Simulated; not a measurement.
# CoPd: parallel and opposed starts, part 2 of 2

Aim: find out whether CoPd carries moments, and which collinear order costs least.

Plane-wave spin-polarised DFT; first run at PBEsol; each input names its own settings.

So far, largest site moment (μB): step 2 (order 1, typed as ferro +) 1.97; step 3 (order 2, typed as antiferro q=(0,1/2,1/2) +−) 1.70.

### 4. Start 3: antiferro q=(0,0,1/2) +−

Level of this step: PBEsol; plane-wave spin-polarised DFT, collinear, PAW, self-consistent single point; PAW set soft_1.

The density is converged from the given moments; the state reached depends on that start.

This order needs a doubled cell of 4 atoms.

This run holds the same structure in another cell (b 9.133 → 4.567 Å, c 8.727 → 9.133 Å, α 17.1 → 34.3°, β 30.2 → 34.3°).

Contents of input.yaml:

```yaml
crystal:
  lattice:
    - [1.3459330638, 0.7770748167, 4.2939193827]
    - [-1.3459330638, 0.7770748167, 4.2939193827]
    - [0.0, -3.1082992668, 8.5878387654]
  atoms:
    - { symbol: Co, position: [0.0, 0.0, 0.0], spin: 2.0 }
    - { symbol: Co, position: [0.0, 0.0, 0.5], spin: -2.0 }
    - { symbol: Pd, position: [0.5, 0.5, 0.25] }
    - { symbol: Pd, position: [0.5, 0.5, 0.75] }
magnetization:
  spin_polarized: true
kpoints:
  mp_grid: { grid: [18, 18, 9] }
hamiltonian:
  xc: pbesol
  pseudopotentials: { kind: paw, paw: { folder: soft_1 }, xc_functional: pbe }
scf:
  occupations: { method: fermi_dirac, width: 0.1 }
  lower_state_search: "off"
checkpoint:
  write: ground.run
  compress: false
  write_wavefunctions: false
  write_every: 100000
```

Launch:

```bash
> dft run input.yaml --threads 4 --pin off --max-ram 8192MiB --backend cpu --events-out ev --progress --plain --runs-dir out
```

Numbers of over 12 decimals in the logs are rounded to 6 here.

The log of the run:

```text
[...]
Crystal: 4 atoms, lattice volume = 53.892 Å³
Basis set: ecut = 420 eV, 1055 PW (Γ), FFT grids on a1−a2, a2, −a1−a2+a3
Bands: 45, of which v1, the nominal top of the filled ones, is band 35 counted from 1 (34 counted from 0)
Symmetry: 4 space group operations
[...]
k-points: 775 of 2916
[...]
Starting moments: Σ|m| = 4 μB on 2 of 4 sites
[...]
Absolute magnetization: 3.7425 μB (∫|ρ↑−ρ↓|, with the PAW one-centre terms)
[...]
Per-site moments (μB) at R_I (Å): [(1.774159, 1.093305), (-1.774159, 1.093305), (-6.092619017600918e-17, 1.093305), (6.973670505645563e-17, 1.093305)]
Free energy (F): -23998.543693 eV
[...]
Internal energy: -23998.297262 eV  (E = F + TS)
E sigma→0 (E₀):  -23998.420478 eV
Entropy (-TS):   -0.246431 eV (-61.608 meV/atom)
Fermi energy:    18.227131 eV
[...]
[key lines of the parts left out:]
SCF converged after 20 iterations
Magnetization: 0.0000 μB (35.0000 up, 35.0000 down)
```

Elapsed: 36 s, on 4 threads of Arm Neoverse V2, shared host; peak memory 2 GiB.

Site moment by atom:

```csv
atom,site moment (μB)
Co1,1.77
Co2,-1.77
Pd3,0.00
Pd4,0.00
```

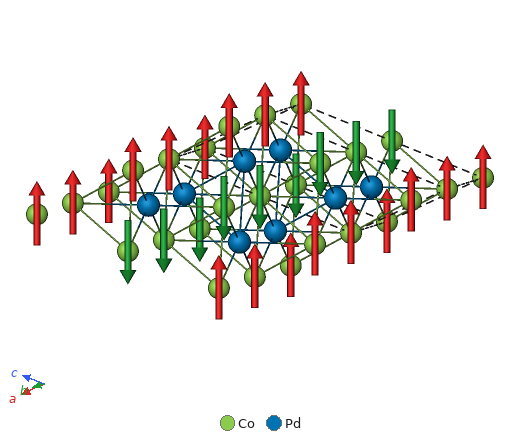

Site moment as arrows, the longest 1.77 μB. Up and down stand for the sign. Arrows give size and sign along the axis of quantisation, drawn up and down the page. The two directions have two colours. Bonds to atoms that aren't drawn are left out. 2×2×1 cells are drawn. Some periodic images of atoms are drawn too.

The run ends antiferromagnetic, with moments up to 1.77 μB, 98.6 meV an atom above the first run in free energy.

### 5. Order 4, typed as antiferro q=(1/2,1/2,1/2) +−

The cell is doubled to 4 atoms to hold this order.

This run holds the same structure in another cell (a 4.567 → 9.133 Å, b 4.567 → 8.727 Å, c 9.133 → 8.727 Å, α 34.3 → 17.7°, β 34.3 → 17.1°, γ 34.3 → 17.1°).

input.yaml, the sections that differ from step 4:

```yaml
crystal:
  lattice:
    - [2.6918661276, 1.5541496334, 8.5878387654]
    - [0.0, 1.5541496334, 8.5878387654]
    - [1.3459330638, -0.7770748167, 8.5878387654]
  atoms:
    - { symbol: Co, position: [0.0, 0.0, 0.0], spin: 2.0 }
    - { symbol: Co, position: [0.5, 0.0, 0.0], spin: -2.0 }
    - { symbol: Pd, position: [0.75, 0.5, 0.5] }
    - { symbol: Pd, position: [0.25, 0.5, 0.5] }
kpoints:
  mp_grid: { grid: [9, 18, 18] }
# magnetization, hamiltonian, scf, checkpoint: as in step 4
```

The log of the run:

```text
[...]
Crystal: 4 atoms, lattice volume = 53.892 Å³
Basis set: ecut = 420 eV, 1067 PW (Γ), FFT grids on a1−a3, a2−a3, a3
Bands: 45, of which v1, the nominal top of the filled ones, is band 35 counted from 1 (34 counted from 0)
Symmetry: 12 space group operations
[...]
k-points: 290 of 2916
[...]
Starting moments: Σ|m| = 4 μB on 2 of 4 sites
[...]
Absolute magnetization: 4.0662 μB (∫|ρ↑−ρ↓|, with the PAW one-centre terms)
[...]
Per-site moments (μB) at R_I (Å): [(1.927736, 1.093305), (-1.927736, 1.093305), (-6.356395728436321e-16, 1.093305), (-7.597808906926911e-16, 1.093305)]
Free energy (F): -23998.779102 eV
[...]
Internal energy: -23998.562734 eV  (E = F + TS)
E sigma→0 (E₀):  -23998.670918 eV
Entropy (-TS):   -0.216368 eV (-54.092 meV/atom)
Fermi energy:    18.251328 eV
[...]
[key lines of the parts left out:]
SCF converged after 18 iterations
Magnetization: 0.0000 μB (35.0000 up, 35.0000 down)
```

The job ended after 14 s (4 threads; peak memory 0.94 GiB; 56 s of CPU time).

The run ends antiferromagnetic, with moments up to 1.93 μB, 39.8 meV an atom above the first run in free energy.

### 6. Ranking

Lowest of the starts tried; no proof of the ground state. Ranking, by row:

```csv
typed order,final state,order kept,energy over the lowest (meV an atom),energy (meV a magnetic atom),largest moment (μB),net moment (μB a cell),atoms
ferro +,ferromagnetic,yes,0,0,1.974,2.194,2
"antiferro q=(1/2,1/2,1/2) +-",antiferromagnetic,yes,39.76,79.51,1.928,0,4
"antiferro q=(0,0,1/2) +-",antiferromagnetic,yes,98.61,197.2,1.774,0,4
"antiferro q=(0,1/2,1/2) +-",antiferromagnetic,yes,122.7,245.4,1.703,0,4
```

### 7. Against a Heisenberg model

Couplings from a run on the lowest state (constrained moments), the nearest shells, then any above a tenth of the largest J:

```csv
pair,distance (Å),mean J (meV),range within the shell (meV)
Co–Co,2.69,21.7,0
Co–Co,4.57,5.71,0
Co–Co,4.66,1.53,0
Co–Co,5.30,-2.38,0
Co–Co,5.38,0.337,0
Co–Co,5.95,0.633,0
Co–Co,7.06,0.186,0
Co–Co,7.12,-0.237,0
```

With E = −Σ J e·e over ordered pairs, summed pair by pair out to 11.73 Å, the orders cost (meV a magnetic atom):

```csv
typed order,self-consistent,from the couplings
ferro +,0.0,0.0
"antiferro q=(1/2,1/2,1/2) +-",79.5,66.6
"antiferro q=(0,0,1/2) +-",197.2,180.5
"antiferro q=(0,1/2,1/2) +-",245.4,236.9
```

### 8. Results

```
lowest state found                : ferromagnetic (typed ferro +)
largest site moment in that state : 1.97 μB
net moment a cell in that state   : 2.19 μB
next state                        : antiferromagnetic, 79.5 meV a magnetic atom higher
```

In words: Of the runs that finished, the ferromagnetic state from the start «ferro +» lies lowest, with moments up to 1.97 μB, 80 meV a magnetic atom below the next, an antiferromagnetic state. The couplings rank the orders as the self-consistent runs do; the largest miss is 16.7 meV, on an order at 197 meV. These are free energies at a smearing of 0.1 eV; extrapolated to zero width the step to the next state is 94.3 meV a magnetic atom.

What this leaves open: Only free energies at a smearing of 0.1 eV are compared; with states at the Fermi level the differences shift at zero width. Only 4 distinct end states were reached, which is no proof of the ground state: further patterns and wavevectors are not in the ranking. The cell is a computed entry of a database, at its computed volume; whether it is the phase that this substance takes at low temperature was not checked, so the results belong to this structure alone. The self-consistent state leaves out spin–orbit coupling, though moments sit on 4d or 5d atoms. The program's own search for lower states was off in the run that this rests on.

[Logs and program files are shortened in this print: banners, set-up blocks, solver, clock and traceback lines can be left out without a mark of their own.]

[Logs are printed without paths, hosts, clocks, repeated set-up lines and the standing remarks that a program may print on its own settings, such as how far it seeks lower states.]

[Hosts, paths, dates, database ids (printed as entryN), source tags and the programs' standing remarks are cut or masked in the printed files.]

[Where a cell is said to come from a database of computed structures, the database is the Materials Project.]
